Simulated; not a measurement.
# BO (quartet): PBE, r2SCAN, PBE0, B3LYP, wB97M-V, B2PLYP, PBE-QIDH over vertical spin and charge gaps, cc-pVTZ

Aim: run BO (quartet) with these functionals over vertical spin and charge gaps, and hold them against the top wave-function level at the same points.

Computed with an electronic-structure code, Gaussian basis. Level: cc-pVTZ, all electrons in the functionals, frozen cores in the correlation of double hybrids and RPA.

The runs, in order: PBE, r2SCAN, PBE0, B3LYP, wB97M-V, B2PLYP, PBE-QIDH, at charge 0, quartet; charge 0, doublet; charge 0, sextet; charge 1, triplet; charge 1, quintet (not every functional at every point).

16 further runs of the same task are left out: 2 for a known fault of the program, 4 that didn't finish, 10 set aside as unsound or not needed.

## 1. The geometry

The geometry is a PBE0/def2-TZVP stationary point (not a proven minimum).

2 atoms, charge 0, spin multiplicity 4.

Atoms are counted from 1 here; the program's logs count them from 0.

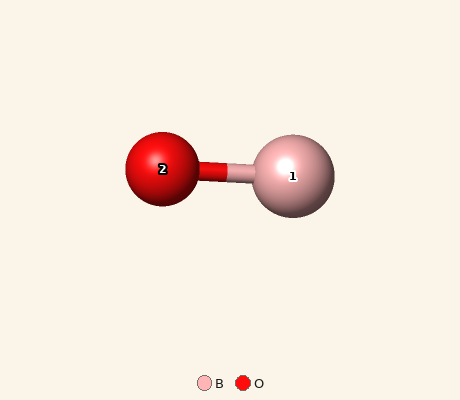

The geometry (boron pink, oxygen red); atoms are numbered from 1 in the order of the file.

No dispersion term is added; wB97M-V holds VV10 nonlocal correlation. B3LYP takes the VWN-RPA correlation.

The geometry shown and the zero of energy belong to the point charge 0, quartet. The yardstick, UCCSD(T), and other wave-function levels (R restricted, U unrestricted, valence and pair active spaces) come from earlier runs.

## 2. PBE, charge 0, quartet

The input, in.yaml:

```yaml
crystal:
  periodic: [false, false, false]
  atoms:
    - {symbol: B, position_ang: [0.000000, 0.000000, 0.000000]}
    - {symbol: O, position_ang: [0.000000, 0.000000, 1.403204]}
basis:
  gaussian: {orbitals: cc-pVTZ}
magnetization: {spin_polarized: true, initial_magnetization: 3}
hamiltonian: {xc: {name: PBE}}
output: {orbitals: {seedname: orbitals}}
```

Run with:

```sh
$ dft run in.yaml --threads 1 --pin off --events-out ev --progress --plain --max-ram 2393MiB
```

The program printed (excerpt; [...] marks lines left out):

```text
Functional definition: PBE
  name "PBE"
  cite "Perdew, Burke & Ernzerhof, Phys. Rev. Lett. 77, 3865 (1996) doi:10.1103/PhysRevLett.77.3865"
  parent pbe
[...]
379 factors; their error is unknown
[...]
mean field -2713.83506967 eV, -99.7315993070 hartree, gradient 5.5e-5 eV, S^2 3.753549; 7 other end points of the search recorded, 0 dependent functions left out
reference -2713.83509767 eV, -99.7316003357 hartree; 8, 5 occupied and 52, 55 virtual orbitals, 379 factors
Total energy: -2713.83509767 eV, -99.7316003357 hartree
```

Run time: 2.7 s. Hardware: 1 thread of Arm Neoverse V1, shared host.

From the report: ⟨S²⟩ of the determinant 3.754 (pure quartet: 3.75).

## 3. PBE, charge 0, doublet

in.yaml, as its differences from that of step 2:

```diff
@@ -7,3 +7,3 @@
   gaussian: {orbitals: cc-pVTZ}
-magnetization: {spin_polarized: true, initial_magnetization: 3}
+magnetization: {spin_polarized: true, initial_magnetization: 1}
 hamiltonian: {xc: {name: PBE}}
```

Same command.

The program printed (excerpt; [...] marks lines left out):

```text
Functional definition: PBE
  name "PBE"
  cite "Perdew, Burke & Ernzerhof, Phys. Rev. Lett. 77, 3865 (1996) doi:10.1103/PhysRevLett.77.3865"
  parent pbe
[...]
379 factors; their error is unknown
[...]
mean field -2718.67064160 eV, -99.9093032976 hartree, gradient 1.5e-5 eV, S^2 0.763383; 0 other end points of the search recorded, 0 dependent functions left out
reference -2718.67066654 eV, -99.9093042140 hartree; 7, 6 occupied and 53, 54 virtual orbitals, 379 factors
Total energy: -2718.67066654 eV, -99.9093042140 hartree
```

It took 0.63 s on 1 thread of Arm Neoverse V1, shared host.

From the report: ⟨S²⟩ of the determinant 0.763 (pure doublet: 0.75).

From charge 0, quartet: -111.5 kcal/mol.

## 4. PBE, charge 0, sextet

in.yaml, as its differences from that of step 3:

```diff
@@ -7,3 +7,3 @@
   gaussian: {orbitals: cc-pVTZ}
-magnetization: {spin_polarized: true, initial_magnetization: 1}
+magnetization: {spin_polarized: true, initial_magnetization: 5}
 hamiltonian: {xc: {name: PBE}}
```

The command is unchanged.

The program printed (excerpt; [...] marks lines left out):

```text
Functional definition: PBE
  name "PBE"
  cite "Perdew, Burke & Ernzerhof, Phys. Rev. Lett. 77, 3865 (1996) doi:10.1103/PhysRevLett.77.3865"
  parent pbe
[...]
379 factors; their error is unknown
[...]
mean field -2707.03622536 eV, -99.4817463868 hartree, gradient 6.2e-6 eV, S^2 8.752853; 0 other end points of the search recorded, 0 dependent functions left out
reference -2707.03625738 eV, -99.4817475637 hartree; 9, 4 occupied and 51, 56 virtual orbitals, 379 factors
Total energy: -2707.03625738 eV, -99.4817475637 hartree
```

It took 0.63 s on 1 thread of Arm Neoverse V1, shared host.

From the report: ⟨S²⟩ of the determinant 8.753 (pure sextet: 8.75).

From charge 0, quartet: +156.8 kcal/mol.

## 5. PBE, charge 1, triplet

in.yaml, as its differences from that of step 4:

```diff
@@ -7,3 +7,4 @@
   gaussian: {orbitals: cc-pVTZ}
-magnetization: {spin_polarized: true, initial_magnetization: 5}
+total_charge: 1
+magnetization: {spin_polarized: true, initial_magnetization: 2}
 hamiltonian: {xc: {name: PBE}}
```

The command is unchanged.

The program printed (excerpt; [...] marks lines left out):

```text
Functional definition: PBE
  name "PBE"
  cite "Perdew, Burke & Ernzerhof, Phys. Rev. Lett. 77, 3865 (1996) doi:10.1103/PhysRevLett.77.3865"
  parent pbe
[...]
379 factors; their error is unknown
[...]
mean field -2705.90701645 eV, -99.4402487248 hartree, gradient 2.0e-5 eV, S^2 2.002536; 3 other end points of the search recorded, 0 dependent functions left out
reference -2705.90704346 eV, -99.4402497177 hartree; 7, 5 occupied and 53, 55 virtual orbitals, 379 factors
Total energy: -2705.90704346 eV, -99.4402497177 hartree
```

Run time: 0.87 s. Hardware: 1 thread of Arm Neoverse V1, shared host.

From the report: ⟨S²⟩ of the determinant 2.003 (pure triplet: 2.00).

From charge 0, quartet: +182.8 kcal/mol.

## 6. PBE, charge 1, quintet

in.yaml, as its differences from that of step 5:

```diff
@@ -8,3 +8,3 @@
 total_charge: 1
-magnetization: {spin_polarized: true, initial_magnetization: 2}
+magnetization: {spin_polarized: true, initial_magnetization: 4}
 hamiltonian: {xc: {name: PBE}}
```

Same command.

The program printed (excerpt; [...] marks lines left out):

```text
Functional definition: PBE
  name "PBE"
  cite "Perdew, Burke & Ernzerhof, Phys. Rev. Lett. 77, 3865 (1996) doi:10.1103/PhysRevLett.77.3865"
  parent pbe
[...]
379 factors; their error is unknown
[...]
mean field -2699.54529710 eV, -99.2064598510 hartree, gradient 3.4e-5 eV, S^2 6.002724; 1 other end points of the search recorded, 0 dependent functions left out
reference -2699.54532892 eV, -99.2064610201 hartree; 8, 4 occupied and 52, 56 virtual orbitals, 379 factors
Total energy: -2699.54532892 eV, -99.2064610201 hartree
```

Run time: 0.87 s. Hardware: 1 thread of Arm Neoverse V1, shared host.

From the report: ⟨S²⟩ of the determinant 6.003 (pure quintet: 6.00).

From charge 0, quartet: +329.5 kcal/mol.

## 7. r2SCAN, charge 0, quartet

The input, in.yaml:

```yaml
crystal:
  periodic: [false, false, false]
  atoms:
    - {symbol: B, position_ang: [0.000000, 0.000000, 0.000000]}
    - {symbol: O, position_ang: [0.000000, 0.000000, 1.403204]}
basis:
  gaussian: {orbitals: cc-pVTZ}
magnetization: {spin_polarized: true, initial_magnetization: 3}
hamiltonian: {xc: {name: r2SCAN}}
output: {forces: true}
```

Same command.

The program printed (excerpt; [...] marks lines left out):

```text
Functional definition: r2SCAN
  name "r2SCAN"
  cite "Furness, Kaplan, Ning, Perdew & Sun, J. Phys. Chem. Lett. 11, 8208 (2020) doi:10.1021/acs.jpclett.0c02405"
  cite "Furness, Kaplan, Ning, Perdew & Sun, J. Phys. Chem. Lett. 11, 9248 (2020) doi:10.1021/acs.jpclett.0c03077"
  parent r2scan
[...]
379 factors; their error is unknown
[...]
mean field -2715.94118363 eV, -99.8089975674 hartree, gradient 1.6e-5 eV, S^2 3.755451; 5 other end points of the search recorded, 0 dependent functions left out
[...]
reference -2715.94119395 eV, -99.8089979465 hartree; 8, 5 occupied and 52, 55 virtual orbitals, 379 factors
Total energy: -2715.94119395 eV, -99.8089979465 hartree
Atom 0 at     0.000000     0.000000     0.000000 Å, force     0.000000     0.000000    -0.314709 eV/Å
Atom 1 at     0.000000     0.000000     1.403204 Å, force    -0.000000    -0.000000     0.314709 eV/Å
Dipole moment:     0.000000    -0.000000    -0.093008 e Å
```

Run time: 6 s. Hardware: 1 thread of Arm Neoverse V1, shared host.

From the report: ⟨S²⟩ of the determinant 3.755 (pure quartet: 3.75).

## 8. r2SCAN, charge 0, doublet

in.yaml, as its differences from that of step 7:

```diff
@@ -7,3 +7,3 @@
   gaussian: {orbitals: cc-pVTZ}
-magnetization: {spin_polarized: true, initial_magnetization: 3}
+magnetization: {spin_polarized: true, initial_magnetization: 1}
 hamiltonian: {xc: {name: r2SCAN}}
```

Launched as before.

The program printed (excerpt; [...] marks lines left out):

```text
Functional definition: r2SCAN
  name "r2SCAN"
  cite "Furness, Kaplan, Ning, Perdew & Sun, J. Phys. Chem. Lett. 11, 8208 (2020) doi:10.1021/acs.jpclett.0c02405"
  cite "Furness, Kaplan, Ning, Perdew & Sun, J. Phys. Chem. Lett. 11, 9248 (2020) doi:10.1021/acs.jpclett.0c03077"
  parent r2scan
[...]
379 factors; their error is unknown
[...]
mean field -2720.34964718 eV, -99.9710056146 hartree, gradient 4.3e-5 eV, S^2 0.774940; 0 other end points of the search recorded, 0 dependent functions left out
[...]
reference -2720.34965694 eV, -99.9710059733 hartree; 7, 6 occupied and 53, 54 virtual orbitals, 379 factors
Total energy: -2720.34965694 eV, -99.9710059733 hartree
Atom 0 at     0.000000     0.000000     0.000000 Å, force     0.000000     0.000000     9.235545 eV/Å
Atom 1 at     0.000000     0.000000     1.403204 Å, force    -0.000000    -0.000000    -9.235545 eV/Å
Dipole moment:     0.000000     0.000000    -0.556605 e Å
```

Run time: 1.7 s. Hardware: 1 thread of Arm Neoverse V1, shared host.

From the report: ⟨S²⟩ of the determinant 0.775 (pure doublet: 0.75).

From charge 0, quartet: -101.7 kcal/mol.

## 9. r2SCAN, charge 0, sextet

in.yaml, as its differences from that of step 8:

```diff
@@ -7,4 +7,3 @@
   gaussian: {orbitals: cc-pVTZ}
-magnetization: {spin_polarized: true, initial_magnetization: 1}
+magnetization: {spin_polarized: true, initial_magnetization: 5}
 hamiltonian: {xc: {name: r2SCAN}}
-output: {forces: true}
```

The command is unchanged.

The program printed (excerpt; [...] marks lines left out):

```text
Functional definition: r2SCAN
  name "r2SCAN"
  cite "Furness, Kaplan, Ning, Perdew & Sun, J. Phys. Chem. Lett. 11, 8208 (2020) doi:10.1021/acs.jpclett.0c02405"
  cite "Furness, Kaplan, Ning, Perdew & Sun, J. Phys. Chem. Lett. 11, 9248 (2020) doi:10.1021/acs.jpclett.0c03077"
  parent r2scan
[...]
379 factors; their error is unknown
[...]
mean field -2709.40307707 eV, -99.5687265828 hartree, gradient 3.3e-5 eV, S^2 8.755546; 0 other end points of the search recorded, 0 dependent functions left out
reference -2709.40308732 eV, -99.5687269596 hartree; 9, 4 occupied and 51, 56 virtual orbitals, 379 factors
Total energy: -2709.40308732 eV, -99.5687269596 hartree
```

Run time: 1.5 s. Hardware: 1 thread of Arm Neoverse V1, shared host.

From the report: ⟨S²⟩ of the determinant 8.756 (pure sextet: 8.75).

From charge 0, quartet: +150.8 kcal/mol.

## 10. r2SCAN, charge 1, triplet

in.yaml, as its differences from that of step 9:

```diff
@@ -7,3 +7,5 @@
   gaussian: {orbitals: cc-pVTZ}
-magnetization: {spin_polarized: true, initial_magnetization: 5}
+total_charge: 1
+magnetization: {spin_polarized: true, initial_magnetization: 2}
 hamiltonian: {xc: {name: r2SCAN}}
+output: {forces: true}
```

Same command.

The program printed (excerpt; [...] marks lines left out):

```text
Functional definition: r2SCAN
  name "r2SCAN"
  cite "Furness, Kaplan, Ning, Perdew & Sun, J. Phys. Chem. Lett. 11, 8208 (2020) doi:10.1021/acs.jpclett.0c02405"
  cite "Furness, Kaplan, Ning, Perdew & Sun, J. Phys. Chem. Lett. 11, 9248 (2020) doi:10.1021/acs.jpclett.0c03077"
  parent r2scan
[...]
379 factors; their error is unknown
[...]
mean field -2707.86534404 eV, -99.5122159365 hartree, gradient 9.1e-6 eV, S^2 2.004611; 0 other end points of the search recorded, 0 dependent functions left out
[...]
reference -2707.86535303 eV, -99.5122162667 hartree; 7, 5 occupied and 53, 55 virtual orbitals, 379 factors
Total energy: -2707.86535303 eV, -99.5122162667 hartree
Atom 0 at     0.000000     0.000000     0.000000 Å, force    -0.000000     0.000000     3.629934 eV/Å
Atom 1 at     0.000000     0.000000     1.403204 Å, force     0.000000    -0.000000    -3.629934 eV/Å
Dipole moment:     0.000000    -0.000000    -0.744643 e Å
```

Wall time 1.6 s (1 thread of Arm Neoverse V1, shared host).

From the report: ⟨S²⟩ of the determinant 2.005 (pure triplet: 2.00).

From charge 0, quartet: +186.2 kcal/mol.

## 11. r2SCAN, charge 1, quintet

in.yaml, as its differences from that of step 10:

```diff
@@ -8,3 +8,3 @@
 total_charge: 1
-magnetization: {spin_polarized: true, initial_magnetization: 2}
+magnetization: {spin_polarized: true, initial_magnetization: 4}
 hamiltonian: {xc: {name: r2SCAN}}
```

The command is unchanged.

The program printed (excerpt; [...] marks lines left out):

```text
Functional definition: r2SCAN
  name "r2SCAN"
  cite "Furness, Kaplan, Ning, Perdew & Sun, J. Phys. Chem. Lett. 11, 8208 (2020) doi:10.1021/acs.jpclett.0c02405"
  cite "Furness, Kaplan, Ning, Perdew & Sun, J. Phys. Chem. Lett. 11, 9248 (2020) doi:10.1021/acs.jpclett.0c03077"
  parent r2scan
[...]
379 factors; their error is unknown
[...]
mean field -2701.84762110 eV, -99.2910686975 hartree, gradient 6.1e-5 eV, S^2 6.005311; 1 other end points of the search recorded, 0 dependent functions left out
[...]
reference -2701.84763241 eV, -99.2910691130 hartree; 8, 4 occupied and 52, 56 virtual orbitals, 379 factors
Total energy: -2701.84763241 eV, -99.2910691130 hartree
Atom 0 at     0.000000     0.000000     0.000000 Å, force     0.000000     0.000000    -7.199385 eV/Å
Atom 1 at     0.000000     0.000000     1.403204 Å, force    -0.000000    -0.000000     7.199385 eV/Å
Dipole moment:     0.000000    -0.000000    -0.092125 e Å
```

Run time: 2.1 s. Hardware: 1 thread of Arm Neoverse V1, shared host.

From the report: ⟨S²⟩ of the determinant 6.005 (pure quintet: 6.00).

From charge 0, quartet: +325.0 kcal/mol.

## 12. PBE0, charge 0, quartet

The input, in.yaml:

```yaml
crystal:
  periodic: [false, false, false]
  atoms:
    - {symbol: B, position_ang: [0.000000, 0.000000, 0.000000]}
    - {symbol: O, position_ang: [0.000000, 0.000000, 1.403204]}
basis:
  gaussian: {orbitals: cc-pVTZ}
magnetization: {spin_polarized: true, initial_magnetization: 3}
hamiltonian: {xc: {name: PBE0}}
output: {forces: true, orbitals: {seedname: orbitals}}
```

Launched as before.

The program printed (excerpt; [...] marks lines left out):

```text
Functional definition: PBE0
  name "PBE0"
  cite "Adamo & Barone, J. Chem. Phys. 110, 6158 (1999) doi:10.1063/1.478522"
  cite "Perdew, Burke & Ernzerhof, Phys. Rev. Lett. 77, 3865 (1996) doi:10.1103/PhysRevLett.77.3865"
  parent pbe
[...]
379 factors; their error is unknown
[...]
mean field -2714.04384757 eV, -99.7392717531 hartree, gradient 6.0e-6 eV, S^2 3.753622; 3 other end points of the search recorded, 0 dependent functions left out
[...]
reference -2714.04386857 eV, -99.7392725248 hartree; 8, 5 occupied and 52, 55 virtual orbitals, 379 factors
Total energy: -2714.04386857 eV, -99.7392725248 hartree
Atom 0 at     0.000000     0.000000     0.000000 Å, force     0.000000    -0.000000    -0.005972 eV/Å
Atom 1 at     0.000000     0.000000     1.403204 Å, force    -0.000000     0.000000     0.005972 eV/Å
Dipole moment:     0.000000     0.000000    -0.099025 e Å
```

It took 1.8 s on 1 thread of Arm Neoverse V1, shared host.

From the report: ⟨S²⟩ of the determinant 3.754 (pure quartet: 3.75).

## 13. PBE0, charge 0, doublet

in.yaml, as its differences from that of step 12:

```diff
@@ -7,3 +7,3 @@
   gaussian: {orbitals: cc-pVTZ}
-magnetization: {spin_polarized: true, initial_magnetization: 3}
+magnetization: {spin_polarized: true, initial_magnetization: 1}
 hamiltonian: {xc: {name: PBE0}}
```

Same command.

The program printed (excerpt; [...] marks lines left out):

```text
Functional definition: PBE0
  name "PBE0"
  cite "Adamo & Barone, J. Chem. Phys. 110, 6158 (1999) doi:10.1063/1.478522"
  cite "Perdew, Burke & Ernzerhof, Phys. Rev. Lett. 77, 3865 (1996) doi:10.1103/PhysRevLett.77.3865"
  parent pbe
[...]
379 factors; their error is unknown
[...]
mean field -2718.37882688 eV, -99.8985793043 hartree, gradient 1.9e-5 eV, S^2 0.768891; 0 other end points of the search recorded, 0 dependent functions left out
[...]
reference -2718.37884567 eV, -99.8985799952 hartree; 7, 6 occupied and 53, 54 virtual orbitals, 379 factors
Total energy: -2718.37884567 eV, -99.8985799952 hartree
Atom 0 at     0.000000     0.000000     0.000000 Å, force     0.000000    -0.000000     9.717238 eV/Å
Atom 1 at     0.000000     0.000000     1.403204 Å, force    -0.000000     0.000000    -9.717238 eV/Å
Dipole moment:     0.000000     0.000000    -0.579011 e Å
```

It took 0.87 s on 1 thread of Arm Neoverse V1, shared host.

From the report: ⟨S²⟩ of the determinant 0.769 (pure doublet: 0.75).

From charge 0, quartet: -100.0 kcal/mol.

## 14. PBE0, charge 0, sextet

The input, in.yaml:

```yaml
crystal:
  periodic: [false, false, false]
  atoms:
    - {symbol: B, position_ang: [0.000000, 0.000000, 0.000000]}
    - {symbol: O, position_ang: [0.000000, 0.000000, 1.403204]}
basis:
  gaussian: {orbitals: cc-pVTZ}
magnetization: {spin_polarized: true, initial_magnetization: 5}
hamiltonian: {xc: {name: PBE0}}
output: {orbitals: {seedname: orbitals}}
```

Same command.

The program printed (excerpt; [...] marks lines left out):

```text
Functional definition: PBE0
  name "PBE0"
  cite "Adamo & Barone, J. Chem. Phys. 110, 6158 (1999) doi:10.1063/1.478522"
  cite "Perdew, Burke & Ernzerhof, Phys. Rev. Lett. 77, 3865 (1996) doi:10.1103/PhysRevLett.77.3865"
  parent pbe
[...]
379 factors; their error is unknown
[...]
mean field -2707.56094320 eV, -99.5010294119 hartree, gradient 2.9e-5 eV, S^2 8.753612; 0 other end points of the search recorded, 0 dependent functions left out
reference -2707.56096684 eV, -99.5010302807 hartree; 9, 4 occupied and 51, 56 virtual orbitals, 379 factors
Total energy: -2707.56096684 eV, -99.5010302807 hartree
```

Run time: 0.69 s. Hardware: 1 thread of Arm Neoverse V1, shared host.

From the report: ⟨S²⟩ of the determinant 8.754 (pure sextet: 8.75).

From charge 0, quartet: +149.5 kcal/mol.

## 15. PBE0, charge 1, triplet

The input, in.yaml:

```yaml
crystal:
  periodic: [false, false, false]
  atoms:
    - {symbol: B, position_ang: [0.000000, 0.000000, 0.000000]}
    - {symbol: O, position_ang: [0.000000, 0.000000, 1.403204]}
basis:
  gaussian: {orbitals: cc-pVTZ}
total_charge: 1
magnetization: {spin_polarized: true, initial_magnetization: 2}
hamiltonian: {xc: {name: PBE0}}
output: {forces: true, orbitals: {seedname: orbitals}}
```

Launched as before.

The program printed (excerpt; [...] marks lines left out):

```text
Functional definition: PBE0
  name "PBE0"
  cite "Adamo & Barone, J. Chem. Phys. 110, 6158 (1999) doi:10.1063/1.478522"
  cite "Perdew, Burke & Ernzerhof, Phys. Rev. Lett. 77, 3865 (1996) doi:10.1103/PhysRevLett.77.3865"
  parent pbe
[...]
379 factors; their error is unknown
[...]
mean field -2705.99228503 eV, -99.4433822875 hartree, gradient 4.4e-5 eV, S^2 2.003081; 0 other end points of the search recorded, 0 dependent functions left out
[...]
reference -2705.99230534 eV, -99.4433830336 hartree; 7, 5 occupied and 53, 55 virtual orbitals, 379 factors
Total energy: -2705.99230534 eV, -99.4433830336 hartree
Atom 0 at     0.000000     0.000000     0.000000 Å, force     0.000000    -0.000000     3.885354 eV/Å
Atom 1 at     0.000000     0.000000     1.403204 Å, force    -0.000000     0.000000    -3.885354 eV/Å
Dipole moment:     0.000000     0.000000    -0.755619 e Å
```

It took 0.78 s on 1 thread of Arm Neoverse V1, shared host.

From the report: ⟨S²⟩ of the determinant 2.003 (pure triplet: 2.00).

From charge 0, quartet: +185.7 kcal/mol.

## 16. PBE0, charge 1, quintet

in.yaml, as its differences from that of step 15:

```diff
@@ -8,3 +8,3 @@
 total_charge: 1
-magnetization: {spin_polarized: true, initial_magnetization: 2}
+magnetization: {spin_polarized: true, initial_magnetization: 4}
 hamiltonian: {xc: {name: PBE0}}
```

Same command.

The program printed (excerpt; [...] marks lines left out):

```text
Functional definition: PBE0
  name "PBE0"
  cite "Adamo & Barone, J. Chem. Phys. 110, 6158 (1999) doi:10.1063/1.478522"
  cite "Perdew, Burke & Ernzerhof, Phys. Rev. Lett. 77, 3865 (1996) doi:10.1103/PhysRevLett.77.3865"
  parent pbe
[...]
379 factors; their error is unknown
[...]
mean field -2700.04836904 eV, -99.2249474036 hartree, gradient 3.6e-5 eV, S^2 6.003560; 0 other end points of the search recorded, 0 dependent functions left out
[...]
reference -2700.04839299 eV, -99.2249482838 hartree; 8, 4 occupied and 52, 56 virtual orbitals, 379 factors
Total energy: -2700.04839299 eV, -99.2249482838 hartree
Atom 0 at     0.000000     0.000000     0.000000 Å, force     0.000000    -0.000000    -6.941565 eV/Å
Atom 1 at     0.000000     0.000000     1.403204 Å, force    -0.000000    -0.000000     6.941565 eV/Å
Dipole moment:     0.000000    -0.000000    -0.090099 e Å
```

It took 0.81 s on 1 thread of Arm Neoverse V1, shared host.

From the report: ⟨S²⟩ of the determinant 6.004 (pure quintet: 6.00).

From charge 0, quartet: +322.7 kcal/mol.

## 17. B3LYP, charge 0, quartet

The input, in.yaml:

```yaml
crystal:
  periodic: [false, false, false]
  atoms:
    - {symbol: B, position_ang: [0.000000, 0.000000, 0.000000]}
    - {symbol: O, position_ang: [0.000000, 0.000000, 1.403204]}
basis:
  gaussian: {orbitals: cc-pVTZ}
magnetization: {spin_polarized: true, initial_magnetization: 3}
hamiltonian: {xc: {name: B3LYP}}
```

The command is unchanged.

The program printed (excerpt; [...] marks lines left out):

```text
Functional definition: B3LYP
  name "B3LYP"
  cite "Stephens, Devlin, Chabalowski & Frisch, J. Phys. Chem. 98, 11623 (1994) doi:10.1021/j100096a001"
  cite "Becke, Phys. Rev. A 38, 3098 (1988) doi:10.1103/PhysRevA.38.3098"
  cite "Lee, Yang & Parr, Phys. Rev. B 37, 785 (1988) doi:10.1103/PhysRevB.37.785"
  cite "Vosko, Wilk & Nusair, Can. J. Phys. 58, 1200 (1980) doi:10.1139/p80-159"
[...]
379 factors; their error is unknown
[...]
mean field -2717.17800355 eV, -99.8544498610 hartree, gradient 4.4e-5 eV, S^2 3.752821; 3 other end points of the search recorded, 0 dependent functions left out
reference -2717.17816153 eV, -99.8544556668 hartree; 8, 5 occupied and 52, 55 virtual orbitals, 379 factors
Total energy: -2717.17816153 eV, -99.8544556668 hartree
```

Run time: 1.7 s. Hardware: 1 thread of Arm Neoverse V1, shared host.

From the report: ⟨S²⟩ of the determinant 3.753 (pure quartet: 3.75).

(Continued in part 2 of 3.)
